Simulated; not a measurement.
# O vacancy in Ga₂O₃: how the atoms around it move

An O vacancy in Ga₂O₃, a crystal with space group C2/m: neutral, in a supercell of 119 atoms. The atoms were relaxed with r²SCAN.

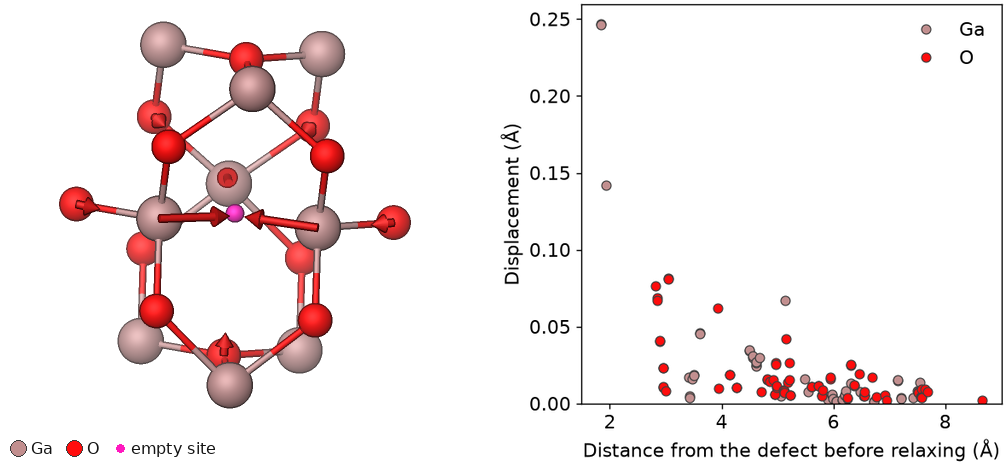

Left: the surroundings of the defect before relaxing, with arrows 6 times as long as the displacements. Right: how far each atom moves.

The nearest neighbours of the empty site are three Ga. Some of them move toward it and others away: Ga from 1.84–1.94 Å to 1.60–2.08 Å. The largest displacement is 0.25 Å; beyond 4.6 Å, half the shortest distance between a defect and its periodic image, no atom moves by more than 0.07 Å.

Measured cost: 9.5 s on 1 × NVIDIA GB200 (shared by up to 2 runs) with 32 threads of Arm Neoverse V2, shared host (relaxation of atoms, r2SCAN, Ga48O71, 119 atoms, k-mesh 1×1×1, cutoff 500 eV).
